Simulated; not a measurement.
## Run report: SiNH9O2, nudged elastic band

SiNH9O2, computed with RKS PBE0-D4/def2-SVP.

Figures and captions count atoms from 1; the log counts them from 0 in places.

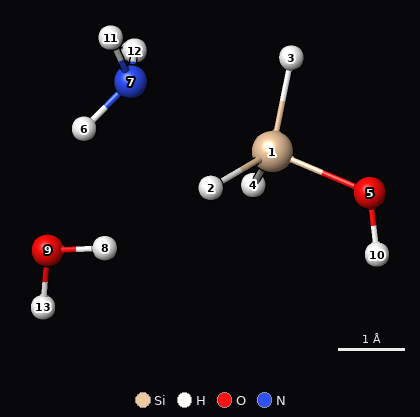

Fig. 1: The structure as given in the input (ball-and-stick view, seen at a tilt; atoms are numbered from 1 in the order of the input). Bond lengths as drawn: H–N 1.01 to 1.02 Å, H–O 0.96 Å, H–Si 1.48 to 1.50 Å and O–Si 1.67 Å.

**Input**
```yaml
crystal:
  periodic: [false, false, false]
  atoms:
    - {symbol: Si, position_ang: [-0.794791, -0.441847, -0.972889]}
    - {symbol: H, position_ang: [0.439941, -1.091577, -0.429489]}
    - {symbol: H, position_ang: [-0.593655, 0.360273, -2.195943]}
    - {symbol: H, position_ang: [-1.626078, 0.152760, 0.108045]}
    - {symbol: O, position_ang: [-1.701019, -1.699676, -1.601654]}
    - {symbol: H, position_ang: [0.860882, 1.305956, 0.791634]}
    - {symbol: N, position_ang: [0.560815, 1.492091, -0.162358]}
    - {symbol: H, position_ang: [1.075535, -0.837335, 1.368276]}
    - {symbol: O, position_ang: [1.411317, -0.281293, 2.081699]}
    - {symbol: H, position_ang: [-2.043206, -2.341811, -0.979512]}
    - {symbol: H, position_ang: [1.389679, 1.653230, -0.721949]}
    - {symbol: H, position_ang: [0.016098, 2.345594, -0.169271]}
    - {symbol: H, position_ang: [1.004281, -0.616466, 2.883308]}
basis:
  gaussian: {orbitals: def2-SVP}
hamiltonian: {xc: pbe0, dispersion: d4}
neb:
  images: 5
  climbing: true
  max_iterations: 40
  initial_path: idpp
  final_atoms:
    - {symbol: Si, position_ang: [-0.967877, 0.858965, -1.076853]}
    - {symbol: H, position_ang: [1.930210, -2.590476, 0.023680]}
    - {symbol: H, position_ang: [-1.150539, 0.755395, -2.545535]}
    - {symbol: H, position_ang: [-1.491862, 2.164955, -0.590712]}
    - {symbol: O, position_ang: [-1.718792, -0.442038, -0.445863]}
    - {symbol: H, position_ang: [0.392587, 0.042315, 1.212790]}
    - {symbol: N, position_ang: [0.698083, 0.869313, -0.558298]}
    - {symbol: H, position_ang: [1.474106, -2.275279, 0.525528]}
    - {symbol: O, position_ang: [-0.082195, -0.561295, 1.817667]}
    - {symbol: H, position_ang: [-1.452044, -0.653245, 0.464542]}
    - {symbol: H, position_ang: [1.323087, 0.193170, -0.976772]}
    - {symbol: H, position_ang: [1.153221, 1.770728, -0.525442]}
    - {symbol: H, position_ang: [-0.108186, -0.132606, 2.675168]}
```

Run on 8 threads of Arm Neoverse V1, 23 GiB of memory available, shared host.

Launched with:
```bash
dft run in.yaml --threads 8 --pin off --events-out ev --progress --plain --max-ram 19148MiB
```

**Output**
```
Functional definition: PBE0
  name "PBE0"
  cite "Adamo & Barone, J. Chem. Phys. 110, 6158 (1999) doi:10.1063/1.478522"
  cite "Perdew, Burke & Ernzerhof, Phys. Rev. Lett. 77, 3865 (1996) doi:10.1103/PhysRevLett.77.3865"
  parent pbe
  parameter a = 0.25
  parameter kappa = 0.804
  parameter beta = 0.06672455060314922
  exchange = (1 - a)*pbe_x(kappa = kappa, mu = beta*pi^2/3) + a*exact_x
  correlation = pbe_c(beta = beta)
1106 factors; integrals over basis functions are off by at most 4.0e-4 eV
mean field evaluation 1: about -13582.8095 eV, gradient 7.5e1 eV
mean field evaluation 2: about -13572.8260 eV, gradient 1.0e2 eV
mean field evaluation 4: about -13592.6634 eV, gradient 4.3e0 eV
mean field evaluation 8: about -13592.7119 eV, gradient 9.3e-2 eV
mean field -13592.71193686 eV, -499.5229502086 hartree, gradient 2.6e-5 eV, S^2 0.000000; 0 other end points of the search recorded, 0 dependent functions left out
the calculation of the forces begins
reference -13592.71196465 eV, -499.5229512300 hartree; 23, 23 occupied and 82, 82 virtual orbitals, 1106 factors
1104 factors; integrals over basis functions are off by at most 1.2e-3 eV
mean field evaluation 16: about -13583.5513 eV, gradient 7.4e1 eV
mean field -13593.16913097 eV, -499.5397517823 hartree, gradient 3.7e-5 eV, S^2 0.000000; 0 other end points of the search recorded, 0 dependent functions left out
[... from here on the field's lines of each further geometry are left out, up to the last ...]
WARN: NEB end point (image 0): max|allowed force component| = 3.091e-1 eV/Å (the criterion of neb.relax_end_points is 1.000e-2). That is over neb.f_tol: it is no minimum, so the barrier can be far off. Relax it first
WARN: NEB end point (image 6): max|allowed force component| = 6.146e-1 eV/Å (the criterion of neb.relax_end_points is 1.000e-2). That is over neb.f_tol: it is no minimum, so the barrier can be far off. Relax it first
NEB iter   1: max|band force component| = 4.615e0 eV/Å  barrier→ = 5.3777 eV  barrier← = 5.8510 eV  Δτ_max = 0.2000 Å  (182 SCF iters)
NEB iter   2: max|band force component| = 6.073e0 eV/Å  barrier→ = 3.0986 eV  barrier← = 3.5719 eV  Δτ_max = 0.1017 Å  (143 SCF iters)
NEB iter   3: max|band force component| = 2.892e0 eV/Å  barrier→ = 2.5419 eV  barrier← = 3.0152 eV  Δτ_max = 0.2000 Å  (138 SCF iters)
NEB iter   4: max|band force component| = 3.385e0 eV/Å  barrier→ = 2.1617 eV  barrier← = 2.6350 eV  Δτ_max = 0.1007 Å  (141 SCF iters)
NEB iter   5: max|band force component| = 1.239e0 eV/Å  barrier→ = 1.8701 eV  barrier← = 2.3435 eV  Δτ_max = 0.2000 Å  (136 SCF iters)
NEB iter   6: max|band force component| = 9.699e-1 eV/Å  barrier→ = 1.7357 eV  barrier← = 2.2090 eV  Δτ_max = 0.2000 Å  (133 SCF iters)
NEB iter   7: max|band force component| = 1.695e0 eV/Å  barrier→ = 1.4896 eV  barrier← = 1.9629 eV  Δτ_max = 0.1014 Å  (137 SCF iters)
NEB iter   8: max|band force component| = 9.118e-1 eV/Å  barrier→ = 1.2663 eV  barrier← = 1.7396 eV  Δτ_max = 0.1011 Å  (131 SCF iters)
NEB iter   9: max|band force component| = 6.328e-1 eV/Å  barrier→ = 1.0533 eV  barrier← = 1.5267 eV  Δτ_max = 0.1009 Å  (133 SCF iters)
NEB iter  10: max|band force component| = 6.501e-1 eV/Å  barrier→ = 0.8615 eV  barrier← = 1.3348 eV  Δτ_max = 0.1045 Å  (132 SCF iters)
NEB iter  11: max|band force component| = 5.292e-1 eV/Å  barrier→ = 0.7276 eV  barrier← = 1.2009 eV  Δτ_max = 0.1008 Å  (131 SCF iters)
NEB iter  12: max|band force component| = 5.469e-1 eV/Å  barrier→ = 0.6349 eV  barrier← = 1.1082 eV  Δτ_max = 0.1020 Å  (130 SCF iters)
NEB iter  13: max|band force component| = 7.672e-1 eV/Å  barrier→ = 0.5769 eV  barrier← = 1.0503 eV  Δτ_max = 0.0506 Å  (135 SCF iters)
NEB iter  14: max|band force component| = 7.380e-1 eV/Å  barrier→ = 0.5387 eV  barrier← = 1.0120 eV  Δτ_max = 0.0500 Å  (127 SCF iters)
NEB iter  15: max|band force component| = 5.500e-1 eV/Å  barrier→ = 0.5128 eV  barrier← = 0.9861 eV  Δτ_max = 0.1015 Å  (120 SCF iters)
NEB iter  16: max|band force component| = 5.305e-1 eV/Å  barrier→ = 0.4943 eV  barrier← = 0.9676 eV  Δτ_max = 0.2000 Å  (133 SCF iters)
NEB iter  17: max|band force component| = 4.828e-1 eV/Å  barrier→ = 0.4829 eV  barrier← = 0.9562 eV  CI = image 2  Δτ_max = 0.2000 Å  (132 SCF iters)
NEB iter  18: max|band force component| = 6.094e-1 eV/Å  barrier→ = 0.5363 eV  barrier← = 1.0097 eV  CI = image 2  Δτ_max = 0.1003 Å  (130 SCF iters)
NEB iter  19: max|band force component| = 7.385e-1 eV/Å  barrier→ = 0.5770 eV  barrier← = 1.0503 eV  CI = image 2  Δτ_max = 0.0998 Å  (121 SCF iters)
NEB iter  20: max|band force component| = 8.406e-1 eV/Å  barrier→ = 0.6236 eV  barrier← = 1.0969 eV  CI = image 2  Δτ_max = 0.2000 Å  (128 SCF iters)
NEB iter  21: max|band force component| = 1.013e0 eV/Å  barrier→ = 0.7296 eV  barrier← = 1.2030 eV  CI = image 2  Δτ_max = 0.1970 Å  (135 SCF iters)
NEB iter  22: max|band force component| = 1.484e0 eV/Å  barrier→ = 0.8257 eV  barrier← = 1.2990 eV  CI = image 2  Δτ_max = 0.1005 Å  (127 SCF iters)
NEB iter  23: max|band force component| = 1.167e0 eV/Å  barrier→ = 0.8684 eV  barrier← = 1.3417 eV  CI = image 2  Δτ_max = 0.1999 Å  (133 SCF iters)
NEB iter  24: max|band force component| = 8.889e-1 eV/Å  barrier→ = 1.0765 eV  barrier← = 1.5498 eV  CI = image 2  Δτ_max = 0.2000 Å  (132 SCF iters)
NEB iter  25: max|band force component| = 8.869e-1 eV/Å  barrier→ = 1.2250 eV  barrier← = 1.6983 eV  CI = image 2  Δτ_max = 0.2000 Å  (136 SCF iters)
NEB iter  26: max|band force component| = 9.590e-1 eV/Å  barrier→ = 1.3488 eV  barrier← = 1.8221 eV  CI = image 2  Δτ_max = 0.1009 Å  (137 SCF iters)
NEB iter  27: max|band force component| = 6.343e-1 eV/Å  barrier→ = 1.2451 eV  barrier← = 1.7184 eV  CI = image 2  Δτ_max = 0.1005 Å  (134 SCF iters)
NEB iter  28: max|band force component| = 4.109e-1 eV/Å  barrier→ = 1.1806 eV  barrier← = 1.6540 eV  CI = image 2  Δτ_max = 0.1000 Å  (133 SCF iters)
NEB iter  29: max|band force component| = 2.537e-1 eV/Å  barrier→ = 1.1652 eV  barrier← = 1.6385 eV  CI = image 2  Δτ_max = 0.0999 Å  (131 SCF iters)
NEB iter  30: max|band force component| = 1.992e-1 eV/Å  barrier→ = 1.1544 eV  barrier← = 1.6278 eV  CI = image 2  Δτ_max = 0.0500 Å  (138 SCF iters)
NEB iter  31: max|band force component| = 1.693e-1 eV/Å  barrier→ = 1.1475 eV  barrier← = 1.6208 eV  CI = image 2  Δτ_max = 0.0500 Å  (135 SCF iters)
NEB iter  32: max|band force component| = 1.419e-1 eV/Å  barrier→ = 1.1446 eV  barrier← = 1.6179 eV  CI = image 2  Δτ_max = 0.0499 Å  (134 SCF iters)
NEB iter  33: max|band force component| = 1.347e-1 eV/Å  barrier→ = 1.1446 eV  barrier← = 1.6179 eV  CI = image 2  Δτ_max = 0.0500 Å  (136 SCF iters)
NEB iter  34: max|band force component| = 1.305e-1 eV/Å  barrier→ = 1.1437 eV  barrier← = 1.6170 eV  CI = image 2  Δτ_max = 0.0501 Å  (121 SCF iters)
NEB iter  35: max|band force component| = 9.481e-2 eV/Å  barrier→ = 1.1432 eV  barrier← = 1.6165 eV  CI = image 2  Δτ_max = 0.0498 Å  (128 SCF iters)
NEB iter  36: max|band force component| = 6.607e-2 eV/Å  barrier→ = 1.1429 eV  barrier← = 1.6162 eV  CI = image 2  Δτ_max = 0.0500 Å  (130 SCF iters)
NEB iter  37: max|band force component| = 7.929e-2 eV/Å  barrier→ = 1.1429 eV  barrier← = 1.6162 eV  CI = image 2  Δτ_max = 0.0250 Å  (128 SCF iters)
NEB iter  38: max|band force component| = 5.791e-2 eV/Å  barrier→ = 1.1428 eV  barrier← = 1.6161 eV  CI = image 2  Δτ_max = 0.0251 Å  (122 SCF iters)
the calculation of the forces begins
reference -13591.56653127 eV, -499.4808573295 hartree; 23, 23 occupied and 82, 82 virtual orbitals, 1108 factors
these checks for a lower state are left out or cut short: stability, starts, cluster_reference, orbital_swaps, neighbouring_geometries, increment
1110 factors; integrals over basis functions are off by at most 9.8e-4 eV
mean field -13591.21748410 eV, -499.4680300827 hartree, gradient 1.8e-6 eV, S^2 0.000000; 0 other end points of the search recorded, 0 dependent functions left out
the calculation of the forces begins
reference -13591.21751111 eV, -499.4680310751 hartree; 23, 23 occupied and 82, 82 virtual orbitals, 1110 factors
NEB iter  39: max|band force component| = 3.985e-2 eV/Å  barrier→ = 1.1428 eV  barrier← = 1.6161 eV  CI = image 2  CI's point: of a kind that is not told: the force calls were inconclusive, a negative curvature could not be distinguished from the path's own, the only one lies far off the path, or fixed occupations may fill a level only in part  Δτ_max = 0.0000 Å  (1119 SCF iters)
```

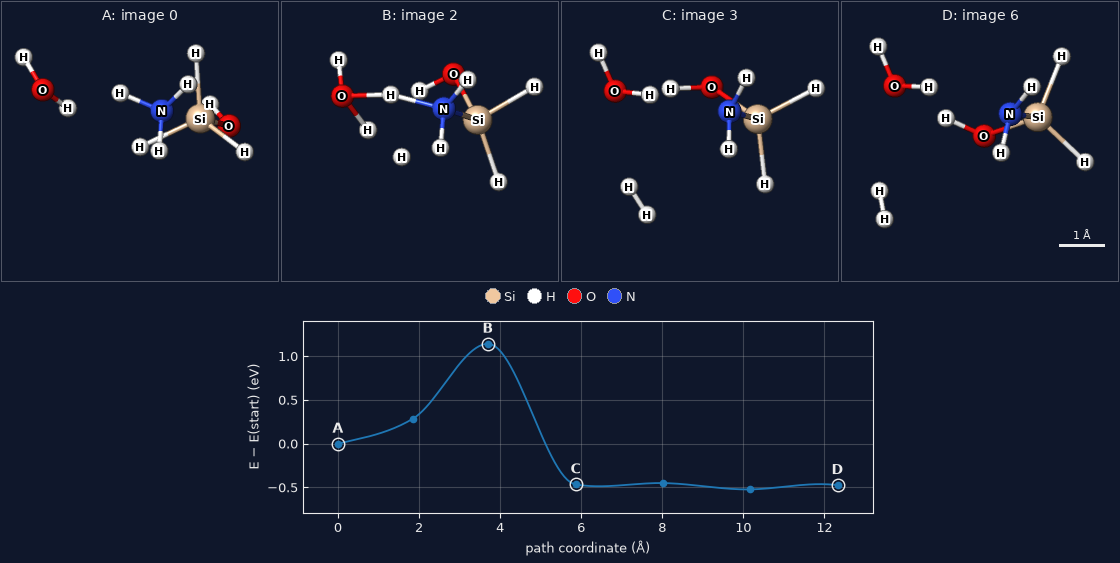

Fig. 2: Images of the last band (counted from 0; ball-and-stick, seen at a tilt) above the energy along the path; the line is a cubic interpolation that uses the forces. The highest image is number 2, 1.143 eV above the start and 1.616 eV above the end (the climbing image); the end lies 0.473 eV below the start. A further maximum stands at image 4, −0.449 eV from the start, so the path isn't one elementary step. The path is 12.32 Å long. The band converged in 39 iterations. The end points carry forces over 0.1 eV/Å, so they aren't fully relaxed minima and the barriers are approximate.

```
WARN: NEB end point (image 6): the path dips 0.048366 eV below it before the top, so the barrier from the dip is that much higher. The path crosses a lower well, or the end point is a saddle point, which neb.relax_end_points tests for
Total energy: -13591.72283543 eV, -499.4866014013 hartree
Atom 0 at    -0.776737     0.122511    -0.909578 Å, force     0.010756     0.006687    -0.011309 eV/Å
Atom 1 at     0.723634    -1.053986    -0.646826 Å, force    -0.004347     0.000829     0.002896 eV/Å
Atom 2 at    -0.327780     0.015539    -2.328526 Å, force    -0.000250     0.001633    -0.001424 eV/Å
Atom 3 at    -1.938442     1.082254    -0.994616 Å, force    -0.001318     0.000053    -0.000269 eV/Å
Atom 4 at    -1.586226    -1.075319    -0.065500 Å, force    -0.005053    -0.008885     0.011045 eV/Å
Atom 5 at     0.788891     0.463943     0.988048 Å, force    -0.001126     0.006008    -0.001517 eV/Å
Atom 6 at     0.314344     1.235138     0.108946 Å, force     0.004670    -0.003905    -0.002609 eV/Å
Atom 7 at     1.042435    -0.981550     0.365370 Å, force     0.002246     0.002973     0.002676 eV/Å
Atom 8 at     1.267926    -0.567210     1.461039 Å, force    -0.004320    -0.006230    -0.004441 eV/Å
Atom 9 at    -1.053980    -1.878186    -0.022455 Å, force     0.000213     0.000135    -0.000786 eV/Å
Atom 10 at     1.130078     1.549425    -0.420553 Å, force    -0.001457     0.002090     0.000154 eV/Å
Atom 11 at    -0.181628     2.062805     0.440706 Å, force    -0.000756    -0.001904     0.003728 eV/Å
Atom 12 at     0.597284    -0.975465     2.023842 Å, force     0.000742     0.000516     0.001857 eV/Å
Dipole moment:     0.226798     0.367801     0.270296 e Å
```

**The last band as extended XYZ (Å, eV, eV/Å)**
```
13
Properties=species:S:1:pos:R:3:forces:R:3 image=0 energy=-13592.86557
Si   -0.7948   -0.4418   -0.9729    0.2081   0.2584   0.1276
H     0.4399   -1.0916   -0.4295    0.1638  -0.0434   0.0803
H    -0.5937    0.3603   -2.1959    0.0354   0.1010  -0.1217
H    -1.6261    0.1528    0.1080   -0.0921   0.0921   0.1448
O    -1.7010   -1.6997   -1.6017   -0.2377  -0.2785  -0.3091
H     0.8609    1.3060    0.7916    0.1069  -0.1135   0.2763
N     0.5608    1.4921   -0.1624   -0.2235  -0.2842  -0.1223
H     1.0755   -0.8373    1.3683   -0.0819  -0.1121  -0.0271
O     1.4113   -0.2813    2.0817    0.1958   0.2736  -0.0966
H    -2.0432   -2.3418   -0.9795   -0.0470  -0.0991   0.1125
H     1.3897    1.6532   -0.7219    0.2171   0.0638  -0.1191
H     0.0161    2.3456   -0.1693   -0.1090   0.2358   0.0069
H     1.0043   -0.6165    2.8833   -0.1360  -0.0939   0.0474
13
Properties=species:S:1:pos:R:3:forces:R:3 image=1 energy=-13592.57883
Si   -0.7852   -0.1675   -0.8749   -0.0045  -0.0527   0.0097
H     0.4924   -0.9452   -0.5226   -0.0447   0.0201   0.0126
H    -0.5486    0.1781   -2.3153   -0.0507   0.0452   0.0031
H    -1.7751    0.8085   -0.3129    0.0281  -0.0399   0.1380
O    -1.8105   -1.5010   -0.6249   -0.0521  -0.0757  -0.1000
H     0.8484    1.0093    0.7946    0.0143   0.0912  -0.0360
N     0.5456    1.4175   -0.1048    0.0407   0.0341  -0.0261
H     1.1329   -0.9794    0.9732    0.0141  -0.0048   0.1018
O     1.2598   -0.5327    1.8301    0.0135   0.0020   0.0560
H    -1.3272   -2.3316   -0.6433   -0.0407  -0.0769  -0.1201
H     1.3864    1.6274   -0.6413    0.0420   0.0167  -0.0368
H     0.0506    2.2889    0.0809    0.0446   0.0387  -0.0516
H     0.5304   -0.8725    2.3611   -0.0046   0.0019   0.0492
13
Properties=species:S:1:pos:R:3:forces:R:3 image=2 energy=-13591.72281
Si   -0.7767    0.1225   -0.9096    0.0108   0.0067  -0.0113
H     0.7236   -1.0540   -0.6468   -0.0043   0.0008   0.0029
H    -0.3278    0.0155   -2.3285   -0.0003   0.0016  -0.0014
H    -1.9384    1.0823   -0.9946   -0.0013   0.0001  -0.0003
O    -1.5862   -1.0753   -0.0655   -0.0051  -0.0089   0.0110
H     0.7889    0.4639    0.9880   -0.0011   0.0060  -0.0015
N     0.3143    1.2351    0.1089    0.0047  -0.0039  -0.0026
H     1.0424   -0.9816    0.3654    0.0022   0.0030   0.0027
O     1.2679   -0.5672    1.4610   -0.0043  -0.0062  -0.0044
H    -1.0540   -1.8782   -0.0225    0.0002   0.0001  -0.0008
H     1.1301    1.5494   -0.4206   -0.0015   0.0021   0.0002
H    -0.1816    2.0628    0.4407   -0.0008  -0.0019   0.0037
H     0.5973   -0.9755    2.0238    0.0007   0.0005   0.0019
13
Properties=species:S:1:pos:R:3:forces:R:3 image=3 energy=-13593.33085
Si   -1.0441    0.3740   -0.9322   -0.0281  -0.0098   0.0030
H     1.6604   -1.4948   -1.1043    0.0506  -0.0256  -0.0235
H    -0.3633    0.0066   -2.2088   -0.0002   0.0038   0.0062
H    -2.2741    1.1643   -1.2174   -0.0171   0.0044  -0.0141
O    -1.4977   -0.9200   -0.0172    0.0051   0.0337  -0.0053
H     0.6543    0.0465    1.2146   -0.0095  -0.0243   0.0056
N     0.1260    1.3497   -0.0324   -0.0040   0.0066  -0.0016
H     1.5811   -1.4883   -0.3462    0.0318  -0.0258  -0.0434
O     0.7123   -0.8557    1.6088   -0.0300  -0.0164   0.0091
H    -0.7853   -1.2229    0.5829    0.0218   0.0371   0.0339
H     0.9641    1.6192   -0.5419   -0.0097   0.0055  -0.0069
H    -0.2378    2.1663    0.4524   -0.0034   0.0033   0.0053
H     0.5040   -0.7452    2.5414   -0.0074   0.0075   0.0319
13
Properties=species:S:1:pos:R:3:forces:R:3 image=4 energy=-13593.31487
Si   -1.2904    0.4124   -0.8345    0.0078   0.0143   0.0015
H     2.7322   -1.0562   -1.1292   -0.0086  -0.0059  -0.0009
H    -1.1607    0.1467   -2.2969   -0.0162   0.0082  -0.0050
H    -2.3209    1.4687   -0.6032   -0.0030  -0.0061   0.0148
O    -1.6410   -0.9880   -0.0463    0.0283  -0.0027  -0.0115
H     0.4818   -0.0857    1.2503   -0.0002   0.0055  -0.0059
N     0.2195    1.0827   -0.1964   -0.0128  -0.0074  -0.0205
H     2.2806   -1.1889   -0.5310   -0.0085  -0.0092   0.0342
O     0.3632   -0.9249    1.7530   -0.0089   0.0190   0.0118
H    -1.0224   -1.1860    0.6935   -0.0013  -0.0107  -0.0113
H     1.0593    0.8980   -0.7406    0.0054   0.0059   0.0025
H     0.1983    2.0704    0.0433    0.0005   0.0069  -0.0056
H     0.1003   -0.6493    2.6380    0.0175  -0.0178  -0.0041
13
Properties=species:S:1:pos:R:3:forces:R:3 image=5 energy=-13593.38725
Si   -1.0411    0.3824   -0.8146    0.0004  -0.0004  -0.0011
H     2.4646   -1.5912   -1.1064    0.0016  -0.0003  -0.0015
H    -1.1886    0.5700   -2.2855    0.0069  -0.0096   0.0004
H    -2.2778    0.8603   -0.1204   -0.0006   0.0066  -0.0108
O    -0.6917   -1.2129   -0.5737   -0.0111   0.0048   0.0129
H     0.3662    0.1516    1.4695    0.0027  -0.0047  -0.0040
N     0.2364    1.3378   -0.0687    0.0003  -0.0018   0.0015
H     1.7068   -1.5904   -1.0199    0.0043   0.0097  -0.0085
O     0.1810   -0.6904    1.9405    0.0008   0.0008   0.0009
H    -0.4202   -1.3612    0.3591   -0.0056   0.0013   0.0053
H     1.1527    1.3006   -0.5114   -0.0010   0.0002   0.0009
H     0.0158    2.3057    0.1532   -0.0017  -0.0022   0.0032
H    -0.5042   -0.4625    2.5782    0.0030  -0.0043   0.0008
13
Properties=species:S:1:pos:R:3:forces:R:3 image=6 energy=-13593.33889
Si   -1.3517    0.5333   -0.8501   -0.2234   0.2917  -0.1119
H     2.9584   -1.1584   -0.5856    0.3555   0.0732  -0.3641
H    -1.5784    0.7872   -2.2941   -0.0339   0.0631  -0.1303
H    -2.4146    1.1956   -0.0450   -0.0914   0.1070   0.0663
O    -1.3002   -1.0873   -0.6897   -0.0271  -0.6146  -0.0539
H     0.4174   -0.1244    1.1988    0.0132   0.1396  -0.0224
N     0.1238    1.2207   -0.2219    0.0686  -0.1021   0.2339
H     2.4489   -1.2754   -0.0509   -0.3943  -0.0659   0.3929
O     0.3578   -1.0306    1.5606   -0.0240  -0.1958  -0.2874
H    -0.8900   -1.3929    0.1367    0.1454  -0.0296   0.2001
H     0.9658    1.1030   -0.7698    0.2478  -0.0330  -0.1466
H     0.0705    2.1736    0.1096    0.0100   0.2786   0.1005
H     0.1922   -0.9445    2.5013   -0.0463   0.0878   0.1229
```

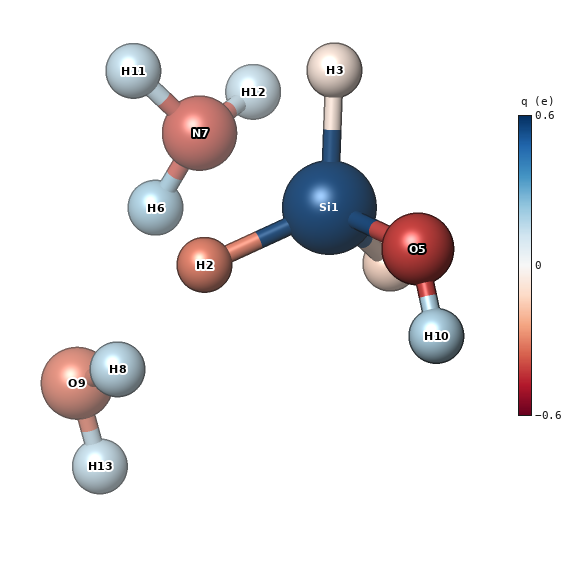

Fig. 3: Mulliken charges, as the colour of each atom (ball-and-stick view, seen at a tilt; atoms are numbered from 1 in the order of the input; Mulliken charges depend strongly on the basis). By element: Si +0.57, H −0.32 to +0.23, O −0.41 to −0.32 and N −0.38 e.

**Results in brief**

```tsv
quantity	value
outcome	converged
barrier, forward	1.143 eV
barrier, backward	1.616 eV
dipole moment (one image of the band)	2.45 D
wall time	2.9 min (CPU time 20 min)
peak memory	0.58 GiB
```
